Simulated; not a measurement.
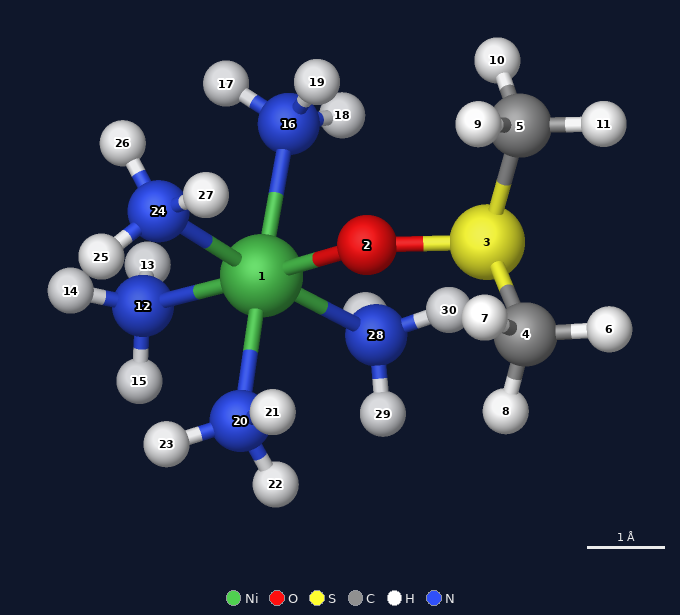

Figure 1. The starting structure (ball-and-stick view, seen at a tilt; atoms are numbered from 1 in the order of the input). Sticks mark near contacts.

# Geometry relaxation, with input and output: C$_{2}$H$_{21}$N$_{5}$NiOS (charge +1) (part 1 of 2)

C$_{2}$H$_{21}$N$_{5}$NiOS, charge +1, multiplicity 2, computed with UKS r2SCAN-D4/def2-SVP.

The geometry: r2SCAN-D4/def2-SVP start. Figures and captions count atoms from 1; the log counts them from 0 in places.

**Log**
```
Functional definition: r2SCAN
  name "r2SCAN"
  cite "Furness, Kaplan, Ning, Perdew & Sun, J. Phys. Chem. Lett. 11, 8208 (2020) doi:10.1021/acs.jpclett.0c02405"
  cite "Furness, Kaplan, Ning, Perdew & Sun, J. Phys. Chem. Lett. 11, 9248 (2020) doi:10.1021/acs.jpclett.0c03077"
  parent r2scan
  parameter k0 = 0.174
  parameter k1 = 0.065
  parameter a1 = 4.9479
  exchange = r2scan_x(k0 = k0, k1 = k1, a1 = a1)
  correlation = r2scan_c
these checks for a lower state are left out or cut short: stability, starts, cluster_reference, orbital_swaps, neighbouring_geometries, increment
3134 factors; their error is unknown
mean field evaluation 1: about -63671.2882 eV, gradient 1.5e2 eV
mean field evaluation 2: about -61432.7822 eV, gradient 5.3e2 eV
mean field evaluation 4: about -62766.0161 eV, gradient 2.8e2 eV
mean field evaluation 8: about -63760.1681 eV, gradient 3.0e1 eV
mean field evaluation 16: about -63763.2386 eV, gradient 1.5e0 eV
mean field -63763.24974338 eV, -2343.2562077862 hartree, gradient 2.7e-6 eV, S^2 1.371164; 0 other end points of the search recorded, 0 dependent functions left out
the calculation of the forces begins
reference -63763.24977752 eV, -2343.2562090409 hartree; 60, 59 occupied and 206, 207 virtual orbitals, 3134 factors
relax step   1: F+E_penalty+E_count = -63763.49381923 eV  Δ(F+E_penalty+E_count) = +0.000e0 eV  max|allowed force component| = 8.151e-1 eV/Å  Δτ_max = 0.0000 Å  (95 SCF iters, accepted)
these checks for a lower state are left out or cut short: stability, starts, cluster_reference, orbital_swaps, neighbouring_geometries, increment
3134 factors; their error is unknown
mean field evaluation 32: about -63763.3308 eV, gradient 7.7e-5 eV
mean field -63763.33080173 eV, -2343.2591866257 hartree, gradient 2.2e-6 eV, S^2 1.324510; 0 other end points of the search recorded, 0 dependent functions left out
[... from here on the field's lines of each further geometry are left out, up to the last ...]
relax step   2: F+E_penalty+E_count = -63763.57325691 eV  Δ(F+E_penalty+E_count) = -7.944e-2 eV  max|allowed force component| = 4.892e-1 eV/Å  Δτ_max = 0.0858 Å  (37 SCF iters, accepted)
relax step   3: F+E_penalty+E_count = -63763.65644941 eV  Δ(F+E_penalty+E_count) = -8.319e-2 eV  max|allowed force component| = 4.783e-1 eV/Å  Δτ_max = 0.1949 Å  (38 SCF iters, accepted)
relax step   4: F+E_penalty+E_count = -63763.69825119 eV  Δ(F+E_penalty+E_count) = -4.180e-2 eV  max|allowed force component| = 4.877e-1 eV/Å  Δτ_max = 0.1403 Å  (32 SCF iters, accepted)
relax step   5: F+E_penalty+E_count = -63763.73729484 eV  Δ(F+E_penalty+E_count) = -3.904e-2 eV  max|allowed force component| = 6.043e-1 eV/Å  Δτ_max = 0.1407 Å  (34 SCF iters, accepted)
relax step   6: F+E_penalty+E_count = -63763.76815518 eV  Δ(F+E_penalty+E_count) = -3.086e-2 eV  max|allowed force component| = 9.314e-1 eV/Å  Δτ_max = 0.1883 Å  (33 SCF iters, accepted)
relax step   7: F+E_penalty+E_count = -63763.81962057 eV  Δ(F+E_penalty+E_count) = -5.147e-2 eV  max|allowed force component| = 6.540e-1 eV/Å  Δτ_max = 0.1520 Å  (34 SCF iters, accepted)
relax step   8: F+E_penalty+E_count = -63763.91973911 eV  Δ(F+E_penalty+E_count) = -1.001e-1 eV  max|allowed force component| = 4.949e-1 eV/Å  Δτ_max = 0.2000 Å  (34 SCF iters, accepted)
relax step   9: F+E_penalty+E_count = -63764.08452504 eV  Δ(F+E_penalty+E_count) = -1.648e-1 eV  max|allowed force component| = 8.274e-1 eV/Å  Δτ_max = 0.1952 Å  (33 SCF iters, accepted)
relax step  10: F+E_penalty+E_count = -63764.28117420 eV  Δ(F+E_penalty+E_count) = -1.966e-1 eV  max|allowed force component| = 6.662e-1 eV/Å  Δτ_max = 0.1944 Å  (34 SCF iters, accepted)
relax step  11: F+E_penalty+E_count = -63764.32858919 eV  Δ(F+E_penalty+E_count) = -4.741e-2 eV  max|allowed force component| = 5.330e-1 eV/Å  Δτ_max = 0.1623 Å  (34 SCF iters, accepted)
relax step  12: F+E_penalty+E_count = -63764.39249571 eV  Δ(F+E_penalty+E_count) = -6.391e-2 eV  max|allowed force component| = 3.002e-1 eV/Å  Δτ_max = 0.2000 Å  (38 SCF iters, accepted)
relax step  13: F+E_penalty+E_count = -63764.42164846 eV  Δ(F+E_penalty+E_count) = -2.915e-2 eV  max|allowed force component| = 2.429e-1 eV/Å  Δτ_max = 0.1655 Å  (33 SCF iters, accepted)
relax step  14: F+E_penalty+E_count = -63764.43833982 eV  Δ(F+E_penalty+E_count) = -1.669e-2 eV  max|allowed force component| = 9.081e-2 eV/Å  Δτ_max = 0.1200 Å  (33 SCF iters, accepted)
the calculation of the forces begins
reference -63764.20097398 eV, -2343.2911648661 hartree; 60, 59 occupied and 206, 207 virtual orbitals, 3134 factors
relax step  15: F+E_penalty+E_count = -63764.44110327 eV  Δ(F+E_penalty+E_count) = -2.763e-3 eV  max|allowed force component| = 5.015e-2 eV/Å  Δτ_max = 0.0508 Å  (29 SCF iters, accepted)
these checks for a lower state are left out or cut short: stability, starts, cluster_reference, orbital_swaps, neighbouring_geometries, increment
3134 factors; their error is unknown
mean field -63764.20180412 eV, -2343.2911953732 hartree, gradient 3.4e-6 eV, S^2 1.337352; 0 other end points of the search recorded, 0 dependent functions left out
the calculation of the forces begins
reference -63764.20182407 eV, -2343.2911961063 hartree; 60, 59 occupied and 206, 207 virtual orbitals, 3134 factors
relax step  16: F+E_penalty+E_count = -63764.44183944 eV  Δ(F+E_penalty+E_count) = -7.362e-4 eV  max|allowed force component| = 2.035e-2 eV/Å  Δτ_max = 0.0191 Å  (31 SCF iters, accepted)
```

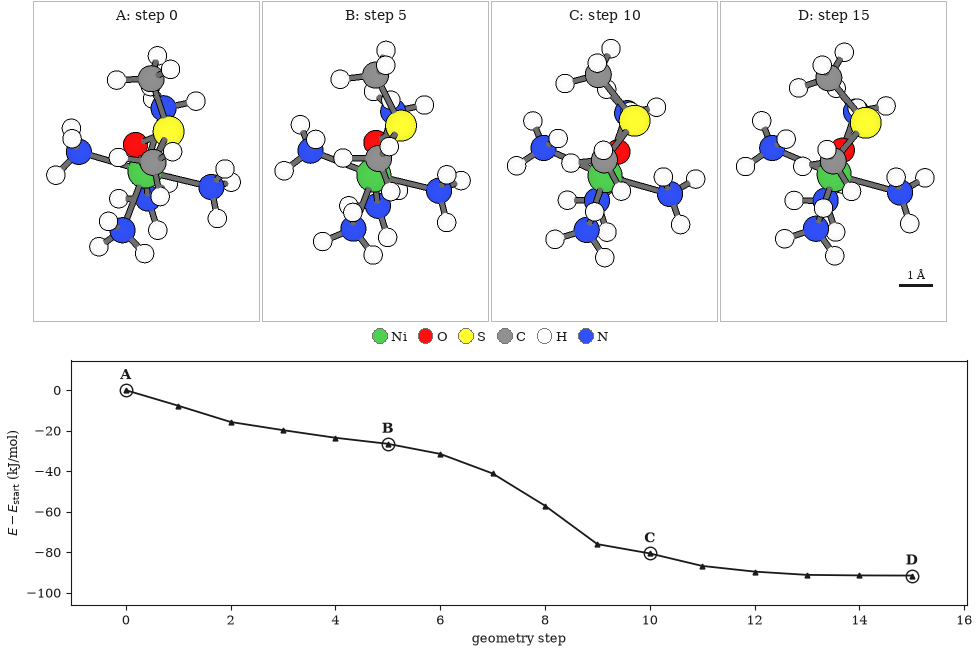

Figure 2. Frames of the relaxation (ball-and-stick view, seen at an oblique angle) above the curves, on which the letters mark them (the first geometry is step 0 here and step 1 in the log).

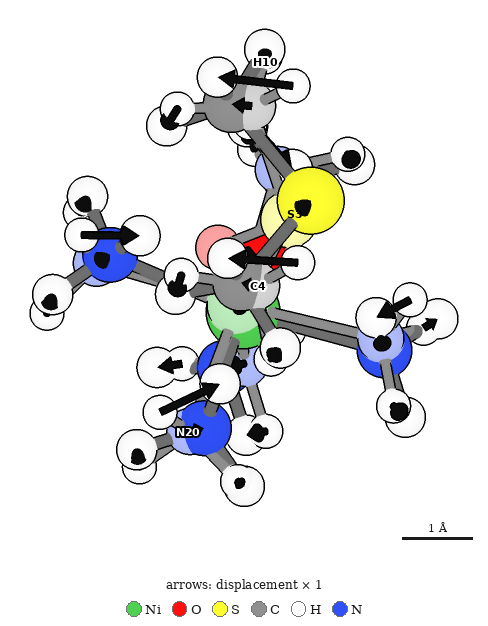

Figure 3. Start (faint) and end (solid) with the displacements as black arrows, at true length (ball-and-stick view, seen at an oblique angle). The two geometries are laid on each other by the best rigid fit. The largest move after the best rigid fit is that of H11, 1.10 Å. By element the largest moves are H 1.10 Å, O 0.73 Å, S 0.70 Å, N 0.37 Å, C 0.30 Å, Ni 0.27 Å. Among the contacts that change: O2–S3 1.563 → 2.316 Å, Ni1–O2 2.102 → 1.969 Å, Ni1–N12 2.135 → 2.103 Å, Ni1–N24 2.138 → 2.113 Å. Bonds break: O2–S3 (1.56 → 2.32 Å). Among the angles that change: Ni1–N28–H30 113.2° → 83.7°, Ni1–N16–H19 106.6° → 81.8°, Ni1–N20–H21 104.8° → 82.7°. The energy falls by 91.5 kJ/mol in 15 geometry steps. Largest force component: 0.82 eV/Å at the start, 0.02 eV/Å at the end. (Atoms are counted from 1 in the order of the input.)

```
Total energy: -63764.44185938 eV, -2343.3000172413 hartree
Atom 0 at    -0.071238     0.132648    -1.342150 Å, force    -0.000466     0.000759     0.006725 eV/Å
Atom 1 at     0.104207    -0.328791     0.563470 Å, force    -0.005255     0.004598     0.006303 eV/Å
Atom 2 at     0.377267    -1.281105     2.657410 Å, force    -0.011161     0.020352     0.015787 eV/Å
Atom 3 at    -1.180527    -0.587416     3.234602 Å, force     0.000765    -0.012317    -0.011957 eV/Å
Atom 4 at     1.508860     0.007264     3.205099 Å, force     0.007012    -0.011280    -0.015264 eV/Å
Atom 5 at    -1.208110    -0.530661     4.333797 Å, force     0.001425     0.001494     0.000766 eV/Å
Atom 6 at    -1.320940     0.408220     2.787682 Å, force     0.006385     0.001489     0.006259 eV/Å
Atom 7 at    -1.981201    -1.256936     2.890385 Å, force     0.001511    -0.001973     0.005226 eV/Å
Atom 8 at     1.218624     0.968239     2.754411 Å, force    -0.003965     0.001349     0.003233 eV/Å
Atom 9 at     2.512891    -0.270273     2.854974 Å, force     0.001395    -0.001011     0.002163 eV/Å
Atom 10 at     1.521264     0.081761     4.303572 Å, force     0.001012    -0.000175    -0.000954 eV/Å
Atom 11 at    -0.259331     0.622509    -3.378509 Å, force     0.001449    -0.000590     0.001367 eV/Å
Atom 12 at     0.529723     0.291317    -3.938173 Å, force     0.000899     0.001061    -0.001370 eV/Å
Atom 13 at    -0.317184     1.628847    -3.550487 Å, force     0.000635    -0.000069     0.000233 eV/Å
Atom 14 at    -1.094023     0.219367    -3.810047 Å, force     0.000565     0.001092    -0.001726 eV/Å
Atom 15 at     2.024850    -0.215178    -1.259572 Å, force     0.009695    -0.006282    -0.001414 eV/Å
Atom 16 at     2.720451     0.531248    -1.304310 Å, force     0.000020    -0.001433     0.003403 eV/Å
Atom 17 at     2.461749    -1.042639    -1.668808 Å, force     0.000875     0.001424     0.000344 eV/Å
Atom 18 at     1.802235    -0.414267    -0.259685 Å, force    -0.000470     0.005825    -0.003002 eV/Å
Atom 19 at    -2.097232     0.295943    -0.751779 Å, force    -0.002835    -0.002425     0.001687 eV/Å
Atom 20 at    -1.711431     0.009387     0.174171 Å, force    -0.002423     0.001854    -0.004869 eV/Å
Atom 21 at    -2.806356    -0.381075    -1.037440 Å, force    -0.000445     0.001996    -0.002023 eV/Å
Atom 22 at    -2.575271     1.192536    -0.649719 Å, force    -0.001176    -0.000643     0.001132 eV/Å
Atom 23 at     0.274465     2.045978    -0.514108 Å, force    -0.002068    -0.004678     0.002774 eV/Å
Atom 24 at    -0.453137     2.758392    -0.438531 Å, force     0.001203     0.001075    -0.000531 eV/Å
Atom 25 at     1.158322     2.541299    -0.640863 Å, force    -0.001791     0.000447    -0.000431 eV/Å
Atom 26 at     0.314130     1.501936     0.378218 Å, force    -0.002150     0.003542    -0.005551 eV/Å
Atom 27 at    -0.347223    -1.975141    -1.504132 Å, force     0.003132    -0.006435    -0.006154 eV/Å
Atom 28 at    -1.250510    -2.406524    -1.707790 Å, force     0.000134    -0.001064     0.002317 eV/Å
Atom 29 at    -0.215581    -1.955375    -0.473802 Å, force    -0.002859     0.002984    -0.004198 eV/Å
Atom 30 at     0.360238    -2.591526    -1.907880 Å, force    -0.001050    -0.000966    -0.000277 eV/Å
Dipole moment:    -0.159137     0.460000    -1.162007 e Å
Checks for a lower state left out: stability, starts, cluster_reference, orbital_swaps, neighbouring_geometries, increment
```

**Trajectory as extended XYZ (Å, eV, eV/Å), 7 of the 16 frames kept, from step=1 to step=16**
```
31
Properties=species:S:1:pos:R:3:forces:R:3 step=1 energy=-63763.49382
Ni   -0.0615    0.1713   -1.0719    0.0081  -0.0231  -0.0127
O     0.0561    0.2296    1.0255   -0.0944   0.6524  -0.0138
S     0.2519   -0.9112    2.0755    0.1934  -0.8151   0.0909
C    -1.1790   -0.7933    3.1674    0.0604   0.0243   0.1300
C     1.5170   -0.2902    3.1998   -0.0866  -0.0188   0.1325
H    -1.0409   -1.4911    4.0074   -0.0551   0.0004   0.1360
H    -1.2717    0.2433    3.5245   -0.0941  -0.0171  -0.0124
H    -2.0636   -1.0929    2.5885    0.0315   0.0613   0.0011
H     1.2269    0.7145    3.5419    0.0948   0.0142  -0.0078
H     2.4682   -0.2600    2.6509   -0.0525   0.0424   0.0000
H     1.6078   -0.9877    4.0465    0.0550   0.0267   0.1444
N    -0.2191    0.3108   -3.1964   -0.0241   0.0246  -0.1566
H     0.5327   -0.1463   -3.7225    0.1974  -0.1278  -0.1512
H    -0.2175    1.2759   -3.5418   -0.0033   0.2211  -0.1009
H    -1.0798   -0.0938   -3.5791   -0.2088  -0.1024  -0.1063
N     2.0649   -0.0587   -1.1185    0.0755  -0.0078  -0.0292
H     2.5735    0.4647   -1.8384   -0.0229   0.0592  -0.1098
H     2.4398   -1.0103   -1.1830   -0.0512  -0.0723   0.0061
H     2.4182    0.3030   -0.2277   -0.0767   0.0155   0.1335
N    -2.1539    0.4999   -0.7993   -0.0934   0.0244  -0.0054
H    -2.2470    0.8052    0.1746    0.1101  -0.0182   0.0935
H    -2.7952   -0.2938   -0.8913    0.0212  -0.0930  -0.0173
H    -2.5885    1.2409   -1.3581    0.0260   0.0596  -0.0887
N     0.2266    2.2734   -0.8072    0.0133   0.1261  -0.0274
H    -0.5165    2.9137   -1.1026   -0.0621  -0.0105  -0.0541
H     1.0862    2.6975   -1.1688    0.0511  -0.0311  -0.0517
H     0.2816    2.3724    0.2124   -0.0088  -0.1351   0.0990
N    -0.3006   -1.9570   -1.1439   -0.0217  -0.0418   0.0013
H    -1.2647   -2.2928   -1.2367   -0.1103   0.0453  -0.0086
H     0.0536   -2.4316   -0.3059    0.0426   0.0810   0.1243
H     0.1946   -2.4056   -1.9218    0.0858   0.0358  -0.1387
31
Properties=species:S:1:pos:R:3:forces:R:3 step=3 energy=-63763.65645
Ni   -0.0721    0.1894   -1.1543   -0.0274   0.1011  -0.0627
O     0.0808    0.1827    1.0926   -0.0325   0.0892  -0.0979
S     0.2903   -0.9598    2.1894    0.0573  -0.1168   0.2957
C    -1.1576   -0.8050    3.2773   -0.0177   0.0887   0.1848
C     1.5328   -0.2863    3.3298   -0.0287   0.0480   0.1986
H    -1.0290   -1.3978    4.2074   -0.0043   0.1110  -0.2190
H    -1.3109    0.2629    3.5178    0.0648  -0.1301  -0.0292
H    -2.0294   -1.1765    2.7191    0.0567  -0.0299   0.0109
H     1.2747    0.7645    3.5535   -0.0102  -0.1324  -0.0288
H     2.5039   -0.3158    2.8150   -0.0334  -0.0433   0.0058
H     1.5908   -0.8799    4.2670   -0.0331   0.1060  -0.2186
N    -0.2406    0.3135   -3.4393   -0.0171  -0.0122  -0.3899
H     0.5148   -0.1594   -3.9644   -0.1852   0.1253   0.1117
H    -0.2403    1.2766   -3.8130   -0.0004  -0.2216   0.0758
H    -1.1081   -0.1026   -3.8168    0.1954   0.1032   0.0736
N     2.0340   -0.0603   -1.1432    0.2786   0.2029   0.2112
H     2.6003    0.5503   -1.7573   -0.1817  -0.2793   0.2697
H     2.3918   -1.0133   -1.2856    0.0117   0.1827   0.0043
H     2.2766    0.1861   -0.1644   -0.1390  -0.1212  -0.4783
N    -2.1369    0.4977   -0.8114   -0.1146   0.2084   0.2513
H    -2.1278    0.6753    0.2099    0.0098  -0.0669  -0.4220
H    -2.7765   -0.2923   -0.9554    0.0293   0.1312   0.0107
H    -2.5926    1.3111   -1.2556    0.1178  -0.2964   0.1801
N     0.2256    2.2587   -0.8022    0.0097   0.0494   0.2545
H    -0.5148    2.9299   -1.0382    0.1098  -0.0758   0.0502
H     1.0994    2.6973   -1.1138   -0.0991  -0.0282   0.0492
H     0.2694    2.2096    0.2321   -0.0173   0.0071  -0.3033
N    -0.3163   -1.9142   -1.2285    0.0608  -0.1000   0.0089
H    -1.2774   -2.2555   -1.3541    0.1443  -0.0011   0.0103
H     0.0107   -2.3222   -0.3398   -0.0713   0.0550  -0.1752
H     0.2344   -2.3648   -1.9736   -0.1332   0.0461   0.1674
```

Time and hardware: the r2SCAN-D4/def2-SVP relaxation behind this (31 atoms in its input) took 65 s of wall time on one NVIDIA H100 GPU, with 2 threads of AMD EPYC 7R13. The command was `dft run in.yaml --threads 2 --pin off --events-out ev --progress --plain --max-ram 22528MiB --backend cuda --devices 0, --max-vram 18GiB`. The host and GPU were shared, so the time is rough. The program was a development build.
